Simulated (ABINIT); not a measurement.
# Quasiparticle gap of Li3OBr (Pm-3m) in ABINIT, part 3 of 3

Wanted: ground state, empty states, screening and self-energy for Li3OBr (Pm-3m).

ABINIT 10.8.3; PBEsol and many-body steps on it, plane waves. Known limits of the many-body steps: not at the basis limit; screening head approximate; coarse k mesh.

So far. Step 4 (Empty states on the mesh, 2×2×2 mesh, 90 bands): On this mesh the gap is 4.290 eV. Step 5 (Screening, 2×2×2 mesh, 82 bands, screening to 98 eV): Local fields lower ε∞ by 10 %. On a Γ-centred mesh this coarse the value itself is usually too large, while a short band sum pulls it down.

## Step 6: Self-energy, 2×2×2 mesh, 82 bands, screening to 98 eV

The self-energy is evaluated for the states that the input lists, and the levels follow from it, in one-shot runs by the linearised quasiparticle equation.

This step: G0W0 on PBEsol with spin-orbit coupling, plane waves, norm-conserving pseudopotentials.

Contents of run.abi:

```
acell 3*1.0 Angstrom
rprim 
  3.948643000000 0.000000000000 0.000000000000
  0.000000000000 3.948643000000 0.000000000000
  0.000000000000 0.000000000000 3.948643000000
ntypat 3
znucl 3 35 8
natom 5
typat 1 1 1 2 3
xred 
  0.500000000000 0.000000000000 0.000000000000
  0.000000000000 0.000000000000 0.500000000000
  0.000000000000 0.500000000000 0.000000000000
  0.500000000000 0.500000000000 0.500000000000
  0.000000000000 0.000000000000 0.000000000000
pp_dirpath "pseudos"
pseudos "Li.upf, Br.upf, O.upf"
ecut 36
nspinor 2
ngkpt 2 2 2
nshiftk 1
shiftk 0 0 0
kptopt 1
chksymbreak 0
istwfk *1
occopt 1
irdwfk 1
optdriver 4
nband 82
gwcalctyp 0
ecutsigx 36
symsigma 0
nkptgw 2
kptgw 
  0.5000000000 0.5000000000 0.0000000000
  0.0000000000 0.0000000000 0.0000000000
bdgw 
  19 26
  19 28
ecuteps 3.6
irdscr 1
ppmodel 1
indata_prefix "in"
outdata_prefix "out"
tmpdata_prefix "tmp"
```

The run is started by

```sh
> OMP_NUM_THREADS=1 mpirun -n 4 abinit run.abi > log
```

Numbers of over 12 decimals in the logs are rounded to 6 here.

What it wrote:

```text
.Version 10.8.3 of ABINIT. v10.8.2 released Aug 2026.

 Symmetries : space group Pm -3 m (#221); Bravais cP (primitive cubic)
[... echo of the input left out ...]
== DATASET  1 ==================================================================
-   mpi_nproc: 4, omp_nthreads: 1 (-1 if OMP is not activated)

--- !DatasetInfo
iteration_state: {dtset: 1, }
dimensions: {natom: 5, nkpt: 4, mband: 82, nsppol: 1, nspinor: 2, nspden: 1, mpw: 4337, }
cutoff_energies: {ecut:  36.0, pawecutdg:  -1.0, }
electrons: {nelect:   2.20000000E+01, charge:   0.00000000E+00, occopt:   1.00000000E+00, tsmear:   1.00000000E-02, }

 SIGMA: Calculation of the GW corrections

 Based on a program developped by R.W. Godby, V. Olevano, G. Onida, and L. Reining.
 Incorporated in ABINIT by V. Olevano, G.-M. Rignanese, and M. Torrent.
.Using double precision arithmetic ; gwpc =  8

[... cell and pseudopotentials left out ...]
--------------------------------------------------------------------------------

 ==== K-mesh for the wavefunctions ====
 Number of points in the irreducible wedge :     4
[... list of points left out ...]
 Together with 48 symmetry operations and time-reversal symmetry
 yields     8 points in the full Brillouin Zone.

 ==== Q-mesh for screening function ====
 Number of points in the irreducible wedge :     4
[... list of points left out ...]
 Together with 48 symmetry operations and time-reversal symmetry
 yields     8 points in the full Brillouin Zone.

 vcoul_init : cutoff-mode = AUXILIARY_FUNCTION
 q-points for optical limit:   1
     1)      0.000010    0.000020    0.000030
 setmesh: FFT mesh size selected  =    45x   45x   45
          total number of points  =        91125

 Number of electrons calculated from density =   22.0000; Expected =   22.0000
 average of density, n =  0.052952
 r_s =    1.6520
 omega_plasma =   22.1971 [eV]

 === KS Band Gaps ===
  >>>> For spin  1
   Minimum direct gap =   4.2904 [eV], located at k-point      :   0.5000  0.5000  0.0000
   Fundamental gap    =   4.2904 [eV], Top of valence bands at :   0.5000  0.5000  0.0000
                                       Bottom of conduction at :   0.5000  0.5000  0.0000
 SIGMA fundamental parameters:
 PLASMON POLE MODEL  1
 number of plane-waves for SigmaX                 4337
 number of plane-waves for SigmaC and W            147
 number of plane-waves for wavefunctions          4337
 number of bands                                    82
 number of independent spin polarizations            1
 number of spinorial components                      2
 number of k-points in IBZ                           4
 number of q-points in IBZ                           4
 number of symmetry operations                      48
 number of k-points in BZ                            8
 number of q-points in BZ                            8
 number of frequencies for dSigma/dE                 9
 frequency step for dSigma/dE [eV]                0.25
 number of omega for Sigma on real axis              0
 max omega for Sigma on real axis  [eV]           0.00
 zcut for avoiding poles [eV]                     0.10

 EPSILON^-1 parameters (SCR file):
 dimension of the eps^-1 matrix on file            147
 dimension of the eps^-1 matrix used               147
 number of plane-waves for wavefunctions          4337
 number of bands                                    82
 number of q-points in IBZ                           4
 number of frequencies                               2
 number of real frequencies                          1
 number of imag frequencies                          1

 matrix elements of self-energy operator (all in [eV])

 Perturbative Calculation

--- !SelfEnergy_ee
iteration_state: {dtset: 1, }
kpoint     : [   0.500,    0.500,    0.000, ]
spin       : 1
KS_gap     :    4.290
QP_gap     :    5.827
Delta_QP_KS:    1.537
data: !SigmaeeData |
     Band     E0 <VxcDFT>   SigX SigC(E0)      Z dSigC/dE  Sig(E)    E-E0       E
       19   2.049 -17.929 -22.870   4.496   0.772  -0.295 -18.273  -0.344   1.705
       20   2.049 -17.929 -22.870   4.496   0.772  -0.295 -18.273  -0.344   1.705
       21   2.095 -17.918 -22.821   4.465   0.773  -0.294 -18.257  -0.339   1.757
       22   2.095 -17.918 -22.821   4.467   0.773  -0.294 -18.255  -0.337   1.758
       23   6.386  -8.323  -3.568  -3.326   0.839  -0.191  -7.123   1.200   7.585
       24   6.386  -8.323  -3.568  -3.326   0.839  -0.192  -7.123   1.199   7.585
       25   8.003  -9.861  -5.063  -3.227   0.835  -0.198  -8.550   1.311   9.314
       26   8.003  -9.861  -5.063  -3.227   0.835  -0.198  -8.549   1.312   9.314

--- !SelfEnergy_ee
iteration_state: {dtset: 1, }
kpoint     : [   0.000,    0.000,    0.000, ]
spin       : 1
KS_gap     :    4.819
QP_gap     :    6.448
Delta_QP_KS:    1.628
data: !SigmaeeData |
     Band     E0 <VxcDFT>   SigX SigC(E0)      Z dSigC/dE  Sig(E)    E-E0       E
       19   1.727 -16.806 -21.502   4.183   0.779  -0.284 -17.206  -0.400   1.327
       20   1.727 -16.806 -21.506   4.187   0.779  -0.284 -17.206  -0.400   1.327
[...]
24   6.546 -10.003  -5.162  -3.366   0.833  -0.201  -8.775   1.229   7.775
       25   8.159  -8.489  -3.732  -3.326   0.837  -0.195  -7.292   1.197   9.356
       26   8.159  -8.489  -3.732  -3.326   0.837  -0.195  -7.292   1.197   9.356
       27   8.159  -8.489  -3.732  -3.326   0.837  -0.195  -7.292   1.197   9.356
       28   8.159  -8.489  -3.732  -3.326   0.837  -0.195  -7.292   1.197   9.356

== END DATASET(S) ==============================================================
================================================================================

 -outvars: echo values of variables after computation  --------
           etotal      0.0000000000E+00
            nband          82
             nkpt           4
          spgroup         221
 [... the other variables as echoed above ...]

 Calculation completed.
```

Wall time 11 s (4 MPI ranks of AMD EPYC 9R14 (Zen 4), shared host); peak memory 0.98 GiB; 45 s of CPU time.

This step gave:

```yaml
g0w0_gap_on_the_points_computed: 5.827 eV
starting_gap_on_the_mesh: 4.290 eV
k_of_the_valence_top: 0.5, 0.5, 0
k_of_the_conduction_bottom: 0.5, 0.5, 0
z_at_the_valence_top: 0.773
z_at_the_conduction_bottom: 0.839
least_direct_g0w0_gap_on_the_computed_points: 5.827 eV
```

The gap on the mesh goes from 4.29 eV to 5.83 eV, a correction of +1.54 eV.

Limits: finite bands, cutoff and mesh; screening head approximate; coarse k mesh. v1 is the top filled band, c1 the lowest empty one. The levels before and after the correction (eV, zero at the valence-band top of each column):

```
           conduction bottom  valence top
Kohn-Sham               4.29         0.00
     G0W0               5.83         0.00
```

```
                       level  energy (eV)
Kohn-Sham  (0.5 0.5 0) v4-v3       -0.046
Kohn-Sham  (0.5 0.5 0) v2-v1        0.000
Kohn-Sham  (0.5 0.5 0) c1-c2        4.290
Kohn-Sham  (0.5 0.5 0) c3-c4        5.908
     G0W0  (0.5 0.5 0) v4-v3       -0.053
     G0W0  (0.5 0.5 0) v2-v1       -0.001
     G0W0  (0.5 0.5 0) c1-c2        5.827
     G0W0  (0.5 0.5 0) c3-c4        7.556
```

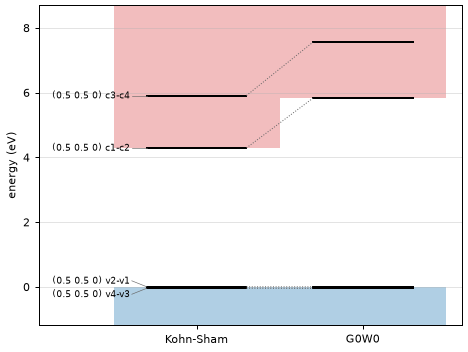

Levels before and after the correction. Shaded: valence and conduction bands.

## Step 7: Where the time went

Times are wall times on 4 MPI ranks of AMD EPYC 9R14 (Zen 4), shared host, good to a factor of about two.

```csv
step,time,share,memory (GiB)
ground state,38 s,27 %,0.42
bands along the symmetry lines,44 s,31 %,0.46
empty states on the mesh,42 s,30 %,0.4
screening,6.5 s,5 %,0.78
self-energy,11 s,8 %,0.98
```

## Step 8: What came out

| Item | Value |
| --- | --- |
| PBEsol gap | 4.29 eV, direct |
| G0W0 gap on the mesh | 5.83 eV |
| GW settings | 2×2×2 mesh, 82 bands, screening to 98 eV, Godby-Needs plasmon pole |
| known limits | not at the basis limit; screening head approximate; coarse k mesh |

In words: G0W0 moves the gap on the mesh from 4.29 eV to 5.83 eV (+1.54 eV), with Z of 0.77 and 0.84 at the edges. Local fields lower the RPA ε∞ on this mesh from 5.24 to 4.70; a Γ-centred mesh this coarse tends to raise both, most where the direct gap is narrow, while a short band sum lowers them. Only 2 of the mesh's irreducible points were corrected, so a valley elsewhere could overtake. Bands and cutoff are finite, so the gap is not at the basis limit. The miss can reach some tenths of an eV and take either sign; the mesh is an error of its own. In the G0W0 run levels were corrected at 2 k points alone, so a gap called «on the mesh» is the least over those, and an edge elsewhere would be missed. The 2×2×2 mesh is coarse for this cell, which bears on the long-range parts of exchange and screening. The long-wavelength limit of the screening leaves out the non-local commutator, which shifts ε∞.

[Paths, hosts, dates, memory and timing lines, banners, echoed tables and standing remarks are left out of the program output.]

[Logs are printed without paths, hosts, clocks, repeated set-up lines and the standing remarks that a program may print on its own settings, such as how far it seeks lower states.]

[Runs of the session that timed out or met a known fault of the program may be left out.]

[Hosts, paths, dates, database ids (printed as entryN), source tags and the programs' standing remarks are cut or masked in the printed files.]

[G0W0 gaps are taken among the corrected bands and points alone; a level outside them can change the order at an edge.]

[Where the unnamed code stands beside ABINIT at settings called matched, ABINIT's density can come from a denser mesh and the files from another edition; pairs whose starting gaps differed by over 0.03 eV were left out, so agreement reads better than it is.]
